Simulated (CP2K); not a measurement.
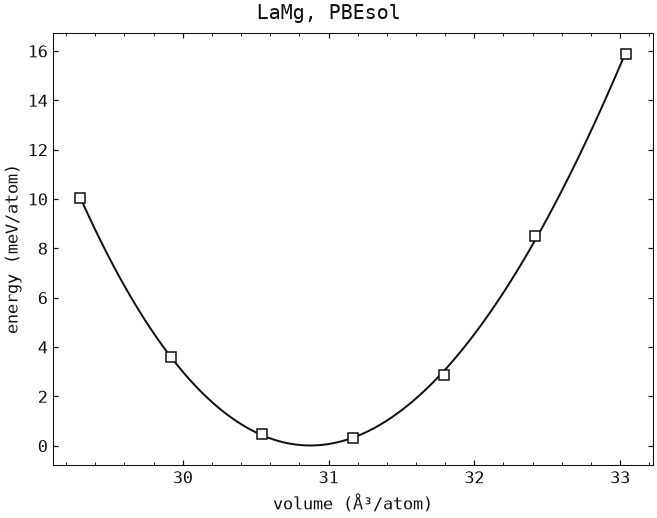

The picture above shows the energy against volume for LaMg, space group Pm-3m (No. 221).

Structure:
```cif
data_structure
_symmetry_space_group_name_H-M 'P 1'
_symmetry_Int_Tables_number 1
_cell_length_a 3.9650
_cell_length_b 3.9650
_cell_length_c 3.9650
_cell_angle_alpha 90.000
_cell_angle_beta 90.000
_cell_angle_gamma 90.000
_cell_volume 62.33
loop_
_atom_site_label
_atom_site_type_symbol
_atom_site_fract_x
_atom_site_fract_y
_atom_site_fract_z
_atom_site_occupancy
La1 La 0.50000 0.50000 0.50000 1
Mg1 Mg 0.00000 0.00000 0.00000 1
```

How it was computed, with CP2K 2026.2: DFT in Gaussian orbitals with a plane-wave density, no spin polarisation; energies at scaled volumes of the given cell, shape and fractions fixed, counted from the fit's minimum, third-order Birch-Murnaghan fit. Level: PBEsol.

- k mesh: 7×7×7
- occupations: Fermi–Dirac
- smearing width: 0.05 eV
- potentials: GTH PBE with UZH TZVP basis
- density cutoff: 19050 eV
- program settings: ngrids 4, basis sets La TZVP-MOLOPT-SR-GTH-q11, basis sets Mg TZVP-MOLOPT-PBE-GTH-q10, cutoff ry 1400 Ry, rel cutoff ry 60 Ry

From this curve and the settings, what does the calculation give for the pressure at the same points?

The pressure falls from 2.10 GPa at volume 29.30 Å³/atom to −2.17 GPa at 33.04 Å³/atom, and changes sign near 30.89 Å³/atom.

```csv
volume (Å³/atom),pressure (GPa)
29.30,2.10
29.92,1.22
30.54,0.41
31.17,-0.32
31.79,-0.99
32.41,-1.61
33.04,-2.17
```

Cost: the PBEsol equation of state behind this (2 atoms in its input) took 11 min of wall time on one thread of Arm Neoverse V2. The host was shared with other jobs.
